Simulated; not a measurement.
# CH4FSSn radical: a spread of methods and bases

How do the results and run time of CH4FSSn radical respond when the settings are drawn wide?

Computed with an electronic-structure code, Gaussian basis. Level: the settings change from run to run.

## 1. The geometry

An earlier PBE0-D4 in a triple-zeta def2 set relaxation fixed the geometry. Sn takes a core potential in def2 sets; no spin-orbit term is included.

SMILES `[CH3][Sn]([F])[SH]`, 8 atoms, charge 0, spin multiplicity 2.

Atoms are counted from 1 here; the program's logs count them from 0.

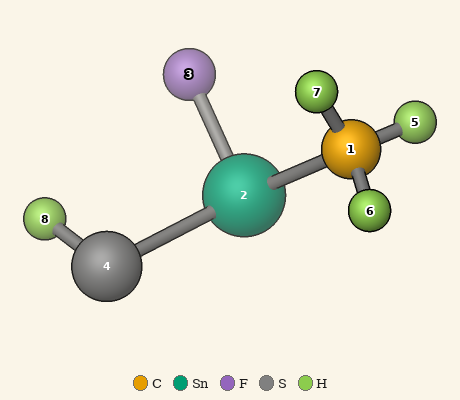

The geometry (carbon amber, tin teal, fluorine purple, sulfur grey, hydrogen green); atoms are numbered from 1 in the order of the file.

## 2. B3LYP/def2-SVPD

Options: restricted open-shell orbitals.

File in.yaml:

```yaml
crystal:
  periodic: [false, false, false]
  atoms:
    - {symbol: C, position_ang: [0.587867, 1.174656, -0.623713]}
    - {symbol: Sn, position_ang: [-0.909780, 0.006162, 0.421710]}
    - {symbol: F, position_ang: [-0.135985, -0.268918, 2.180433]}
    - {symbol: S, position_ang: [-0.931500, -2.250509, -0.464154]}
    - {symbol: H, position_ang: [0.550797, 2.206805, -0.281192]}
    - {symbol: H, position_ang: [0.398790, 1.116543, -1.694766]}
    - {symbol: H, position_ang: [1.545359, 0.717427, -0.372017]}
    - {symbol: H, position_ang: [-1.013347, -2.759264, 0.777799]}
basis:
  gaussian: {orbitals: def2-SVPD}
magnetization: {spin_polarized: false, initial_magnetization: 1}
hamiltonian: {xc: {name: B3LYP}}
```

Launch:

```sh
$ dft run in.yaml --threads 4 --pin off --events-out ev --progress --plain --max-ram 10444MiB
```

The log of the run:

```text
Functional definition: B3LYP
  name "B3LYP"
  cite "Stephens, Devlin, Chabalowski & Frisch, J. Phys. Chem. 98, 11623 (1994) doi:10.1021/j100096a001"
  cite "Becke, Phys. Rev. A 38, 3098 (1988) doi:10.1103/PhysRevA.38.3098"
  cite "Lee, Yang & Parr, Phys. Rev. B 37, 785 (1988) doi:10.1103/PhysRevB.37.785"
  cite "Vosko, Wilk & Nusair, Can. J. Phys. 58, 1200 (1980) doi:10.1139/p80-159"
  parameter a0 = 0.2
  parameter ax = 0.72
  parameter ac = 0.81
  exchange = (1 - a0 - ax)*slater_x + ax*b88_x + a0*exact_x
  correlation = (1 - ac)*vwn_rpa_c + ac*lyp_c
1287 factors; their error is unknown
mean field evaluation 1: about -20474.6544 eV, gradient 6.1e1 eV
mean field evaluation 2: about -20450.2544 eV, gradient 1.2e2 eV
mean field evaluation 4: about -20483.2762 eV, gradient 6.2e0 eV
mean field evaluation 8: about -20483.3982 eV, gradient 1.1e-1 eV
mean field evaluation 16: about -20483.5323 eV, gradient 2.9e-4 eV
mean field -20483.53233451 eV, -752.7559290565 hartree, gradient 2.3e-5 eV, S^2 0.750000; 0 other end points of the search recorded, 0 dependent functions left out
reference -20483.53261924 eV, -752.7559395199 hartree; 29, 28 occupied and 105, 106 virtual orbitals, 1287 factors
Total energy: -20483.53261924 eV, -752.7559395199 hartree
```

It took 3.1 s on 4 threads of Arm Neoverse V1, shared host; peak memory 0.47 GiB.

## 3. wB97X/def2-TZVPD

Set apart from the defaults: restricted open-shell orbitals, density fitting with def2-universal-jkfit.

Changes to in.yaml since step 2:

```diff
@@ -12,4 +12,5 @@
 basis:
-  gaussian: {orbitals: def2-SVPD}
+  gaussian: {orbitals: def2-TZVPD, fitting: {mean_field: def2-universal-jkfit}}
 magnetization: {spin_polarized: false, initial_magnetization: 1}
-hamiltonian: {xc: {name: B3LYP}}
+hamiltonian: {xc: {name: wB97X}}
+output: {forces: true}
```

The command is unchanged.

The log of the run:

```text
Functional definition: wB97X
  name "wB97X"
  cite "Chai & Head-Gordon, J. Chem. Phys. 128, 084106 (2008) doi:10.1063/1.2834918"
  cite "Becke, J. Chem. Phys. 107, 8554 (1997) doi:10.1063/1.475007"
  parameter omega = 0.3/bohr
  parameter cx = 0.157706
  parameter cx1 = 0.726479
  parameter cx2 = 1.04760
  parameter cx3 = -5.70635
  parameter cx4 = 13.2794
  parameter css1 = -4.33879
  parameter css2 = 18.2308
  parameter css3 = -31.7430
  parameter css4 = 17.2901
  parameter cos1 = 2.37031
  parameter cos2 = -11.3995
  parameter cos3 = 6.58405
  parameter cos4 = -3.78132
  # The coefficients of nought are those of the uniform gas.
  exchange = spin_sum(e_x_unif_sr(omega)*poly(b97_u_x, 1 - cx, cx1, cx2, cx3, cx4)) + cx*exact_x_sr(omega)
      + exact_x_lr(omega)
  correlation = spin_sum(e_c_pw_same_spin*poly(b97_u_same, 1, css1, css2, css3, css4))
      + integral(e_c_pw_opposite_spin*poly(b97_u_opposite, 1, cos1, cos2, cos3, cos4))
570 factors; integrals over basis functions are off by at most 1.6e0 eV
570 factors; integrals over basis functions are off by at most 1.7e-4 eV
mean field evaluation 1: about -20483.6799 eV, gradient 5.2e1 eV
mean field evaluation 2: about -20483.6731 eV, gradient 5.2e1 eV
mean field evaluation 4: about -20489.1515 eV, gradient 9.5e0 eV
mean field evaluation 8: about -20489.3544 eV, gradient 2.5e-1 eV
mean field evaluation 16: about -20489.3550 eV, gradient 1.3e-4 eV
mean field -20489.35495213 eV, -752.9699063071 hartree, gradient 3.5e-5 eV, S^2 0.750000; 0 other end points of the search recorded, 0 dependent functions left out
the calculation of the forces begins
reference -20489.35490509 eV, -752.9699045784 hartree; 29, 28 occupied and 186, 187 virtual orbitals, 570 factors
Total energy: -20489.35490509 eV, -752.9699045784 hartree
Atom 0 at     0.587867     1.174656    -0.623713 Å, force    -0.128240    -0.068467     0.092394 eV/Å
Atom 1 at    -0.909780     0.006162     0.421710 Å, force     0.049151    -0.055996    -0.240285 eV/Å
Atom 2 at    -0.135985    -0.268918     2.180433 Å, force     0.043494    -0.018198     0.108771 eV/Å
Atom 3 at    -0.931500    -2.250509    -0.464154 Å, force    -0.014568     0.100619     0.194698 eV/Å
Atom 4 at     0.550797     2.206805    -0.281192 Å, force     0.028439    -0.022991    -0.032791 eV/Å
Atom 5 at     0.398790     1.116543    -1.694766 Å, force     0.027330     0.017306     0.022102 eV/Å
Atom 6 at     1.545359     0.717427    -0.372017 Å, force    -0.012904     0.027093    -0.021838 eV/Å
Atom 7 at    -1.013347    -2.759264     0.777799 Å, force     0.007297     0.020634    -0.123052 eV/Å
Dipole moment:    -0.099394     0.393493    -0.366059 e Å
```

Wall time 13 s (4 threads of Arm Neoverse V1, shared host); peak memory 0.77 GiB.

Largest force 0.252 eV/Å, dipole 2.63 D.

## 4. r2SCAN50/def2-TZVPP

This run has atoms shaken by 0.03 Å, high accuracy, the search for lower states set to light.

File in.yaml:

```yaml
crystal:
  periodic: [false, false, false]
  atoms:
    - {symbol: C, position_ang: [0.580360, 1.175942, -0.640064]}
    - {symbol: Sn, position_ang: [-0.941868, 0.072271, 0.387937]}
    - {symbol: F, position_ang: [-0.136559, -0.245087, 2.139980]}
    - {symbol: S, position_ang: [-0.884590, -2.248901, -0.455903]}
    - {symbol: H, position_ang: [0.547164, 2.220711, -0.256399]}
    - {symbol: H, position_ang: [0.379826, 1.106267, -1.756087]}
    - {symbol: H, position_ang: [1.503900, 0.728351, -0.361868]}
    - {symbol: H, position_ang: [-1.055848, -2.772060, 0.757100]}
basis:
  gaussian: {orbitals: def2-TZVPP}
magnetization: {spin_polarized: true, initial_magnetization: 1}
hamiltonian: {xc: {name: r2SCAN50}}
accuracy: high
scf: {lower_state_search: light}
output: {forces: true}
```

The command is unchanged.

The log of the run:

```text
Functional definition: r2SCAN50
  name "r2SCAN50"
  cite "Bursch, Neugebauer, Ehlert & Grimme, J. Chem. Phys. 156, 134105 (2022) doi:10.1063/5.0086040"
  cite "Furness, Kaplan, Ning, Perdew & Sun, J. Phys. Chem. Lett. 11, 8208 (2020) doi:10.1021/acs.jpclett.0c02405"
  cite "Furness, Kaplan, Ning, Perdew & Sun, J. Phys. Chem. Lett. 11, 9248 (2020) doi:10.1021/acs.jpclett.0c03077"
  parent r2scan
  parameter a = 0.5
  parameter k0 = 0.174
  parameter k1 = 0.065
  parameter a1 = 4.9479
  exchange = (1 - a)*r2scan_x(k0 = k0, k1 = k1, a1 = a1) + a*exact_x
  correlation = r2scan_c
3762 factors; integrals over basis functions are off by at most 2.8e-8 eV
mean field evaluation 1: about -20480.3573 eV, gradient 3.7e1 eV
mean field evaluation 2: about -20479.1170 eV, gradient 4.4e1 eV
mean field evaluation 4: about -20486.0860 eV, gradient 2.0e0 eV
mean field evaluation 8: about -20486.1672 eV, gradient 1.9e-1 eV
mean field evaluation 16: about -20486.1679 eV, gradient 1.8e-3 eV
mean field evaluation 32: about -20486.1679 eV, gradient 2.9e-7 eV
mean field -20486.16786141 eV, -752.8527828836 hartree, gradient 6.6e-8 eV, S^2 0.762710; 0 other end points of the search recorded, 0 dependent functions left out
the calculation of the forces begins
reference -20486.16786350 eV, -752.8527829604 hartree; 29, 28 occupied and 181, 182 virtual orbitals, 3762 factors
Total energy: -20486.16786350 eV, -752.8527829604 hartree
Atom 0 at     0.580360     1.175942    -0.640064 Å, force    -1.038517     1.220623    -1.129676 eV/Å
Atom 1 at    -0.941868     0.072271     0.387937 Å, force     0.577061    -1.152179     0.570735 eV/Å
Atom 2 at    -0.136559    -0.245087     2.139980 Å, force    -0.418761     0.247962    -0.740296 eV/Å
Atom 3 at    -0.884590    -2.248901    -0.455903 Å, force    -0.116076     0.679700     0.150428 eV/Å
Atom 4 at     0.547164     2.220711    -0.256399 Å, force     0.028466    -0.957933    -0.659149 eV/Å
Atom 5 at     0.379826     1.106267    -1.756087 Å, force     0.414473     0.259850     1.735838 eV/Å
Atom 6 at     1.503900     0.728351    -0.361868 Å, force     0.542426    -0.381695     0.048770 eV/Å
Atom 7 at    -1.055848    -2.772060     0.757100 Å, force     0.010929     0.083672     0.023349 eV/Å
Dipole moment:    -0.159532     0.483022    -0.383875 e Å
```

It took 39 s on 4 threads of Arm Neoverse V1, shared host; peak memory 1.7 GiB.

Largest force 1.961 eV/Å, dipole 3.06 D, ⟨S²⟩ 0.763.

## 5. SVWN5/def2-SVP

Set apart from the defaults: density fitting with def2-universal-jkfit.

File in.yaml:

```yaml
crystal:
  periodic: [false, false, false]
  atoms:
    - {symbol: C, position_ang: [0.587867, 1.174656, -0.623713]}
    - {symbol: Sn, position_ang: [-0.909780, 0.006162, 0.421710]}
    - {symbol: F, position_ang: [-0.135985, -0.268918, 2.180433]}
    - {symbol: S, position_ang: [-0.931500, -2.250509, -0.464154]}
    - {symbol: H, position_ang: [0.550797, 2.206805, -0.281192]}
    - {symbol: H, position_ang: [0.398790, 1.116543, -1.694766]}
    - {symbol: H, position_ang: [1.545359, 0.717427, -0.372017]}
    - {symbol: H, position_ang: [-1.013347, -2.759264, 0.777799]}
basis:
  gaussian: {orbitals: def2-SVP, fitting: {mean_field: def2-universal-jkfit}}
magnetization: {spin_polarized: true, initial_magnetization: 1}
hamiltonian: {xc: {name: SVWN5}}
```

Same command.

The log of the run:

```text
Functional definition: SVWN5
  name "SVWN5"
  cite "Dirac, Proc. Camb. Phil. Soc. 26, 376 (1930) doi:10.1017/S0305004100016108"
  cite "Slater, Phys. Rev. 81, 385 (1951) doi:10.1103/PhysRev.81.385"
  cite "Vosko, Wilk & Nusair, Can. J. Phys. 58, 1200 (1980) doi:10.1139/p80-159"
  exchange = slater_x
  correlation = vwn5_c
570 factors; integrals over basis functions are off by at most 3.3e-1 eV
mean field evaluation 1: about -20395.5418 eV, gradient 4.8e1 eV
mean field evaluation 2: about -20349.4312 eV, gradient 1.1e2 eV
mean field evaluation 4: about -20405.7515 eV, gradient 1.1e1 eV
mean field evaluation 8: about -20406.3185 eV, gradient 1.1e-1 eV
mean field evaluation 16: about -20406.3176 eV, gradient 4.1e-5 eV
mean field -20406.31756751 eV, -749.9183387073 hartree, gradient 4.1e-5 eV, S^2 0.751000; 1 other end points of the search recorded, 0 dependent functions left out
reference -20406.31760118 eV, -749.9183399446 hartree; 29, 28 occupied and 63, 64 virtual orbitals, 570 factors
Total energy: -20406.31760118 eV, -749.9183399446 hartree
```

Wall time 0.7 s (4 threads of Arm Neoverse V1, shared host).

⟨S²⟩ 0.751.

## 6. r2SCAN/ANO-RCC-VTZP

This run has atoms shaken by 0.03 Å, D3(BJ) with three-body dispersion.

File in.yaml:

```yaml
crystal:
  periodic: [false, false, false]
  atoms:
    - {symbol: C, position_ang: [0.538624, 1.178167, -0.647722]}
    - {symbol: Sn, position_ang: [-0.958418, 0.039404, 0.433652]}
    - {symbol: F, position_ang: [-0.043068, -0.278082, 2.204443]}
    - {symbol: S, position_ang: [-0.937683, -2.246471, -0.504092]}
    - {symbol: H, position_ang: [0.598494, 2.165089, -0.258032]}
    - {symbol: H, position_ang: [0.422291, 1.156862, -1.689172]}
    - {symbol: H, position_ang: [1.547942, 0.699388, -0.335534]}
    - {symbol: H, position_ang: [-0.946258, -2.802160, 0.819406]}
basis:
  gaussian: {orbitals: ANO-RCC-VTZP}
magnetization: {spin_polarized: true, initial_magnetization: 1}
hamiltonian: {xc: {name: r2SCAN}, dispersion: d3bjatm}
```

Same command.

The log of the run:

```text
Functional definition: r2SCAN
  name "r2SCAN"
  cite "Furness, Kaplan, Ning, Perdew & Sun, J. Phys. Chem. Lett. 11, 8208 (2020) doi:10.1021/acs.jpclett.0c02405"
  cite "Furness, Kaplan, Ning, Perdew & Sun, J. Phys. Chem. Lett. 11, 9248 (2020) doi:10.1021/acs.jpclett.0c03077"
  parent r2scan
  parameter k0 = 0.174
  parameter k1 = 0.065
  parameter a1 = 4.9479
  exchange = r2scan_x(k0 = k0, k1 = k1, a1 = a1)
  correlation = r2scan_c
1638 factors; their error is unknown
mean field evaluation 1: about -182748.1140 eV, gradient 5.2e1 eV
mean field evaluation 2: about -182698.4012 eV, gradient 1.2e2 eV
mean field evaluation 4: about -182759.0817 eV, gradient 1.1e1 eV
mean field evaluation 8: about -182759.5429 eV, gradient 3.0e-1 eV
mean field evaluation 16: about -182759.4876 eV, gradient 2.1e-3 eV
mean field -182759.48756856 eV, -6716.2872893147 hartree, gradient 2.9e-5 eV, S^2 0.756226; 0 other end points of the search recorded, 0 dependent functions left out
reference -182759.48760552 eV, -6716.2872906730 hartree; 43, 42 occupied and 175, 176 virtual orbitals, 1638 factors
Total energy: -182759.53574770 eV, -6716.2890598654 hartree
Relativity: scalar
```

Wall time 19 s (4 threads of Arm Neoverse V1, shared host); peak memory 0.59 GiB.

⟨S²⟩ 0.756.

(Continued in part 2 of 2.)
